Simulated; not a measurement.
# Infrared lines of AgCl

AgCl (space group Fm3̄m, No. 225), with a = 5.611 Å. The modes were computed with PBE by linear response (a plane-wave cutoff of 1116 eV and 8 × 8 × 8 k-points), at the computed lattice constants. Each line is drawn with a width of 4 cm⁻¹, chosen for the plot; the lines are those of transverse modes, and the longitudinal ones of polar modes lie higher.

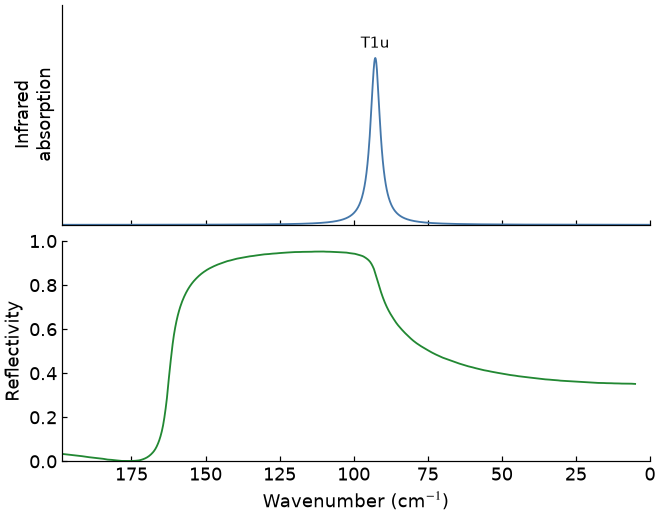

With two atoms in the primitive cell there are 3 optical modes. The two transverse ones lie at 92.7 cm⁻¹; the longitudinal one is lifted by its electric field. The vibrations raise the dielectric constant from 4.97 (electrons alone) to 15.27. By the Lyddane–Sachs–Teller relation the longitudinal partner of the single infrared mode then lies at 162 cm⁻¹. More than 80 % of the light is reflected from about 90 to 155 cm⁻¹: the reststrahlen band. The reflectivity treats each mode as an oscillator whose damping is assumed to be 2 % of its frequency.

Run time: 27 s on 4 threads of Arm Neoverse V2, shared host (DFPT phonons, PBE, AgCl, 2 atoms, k-mesh 8×8×8, cutoff 1115.7 eV).
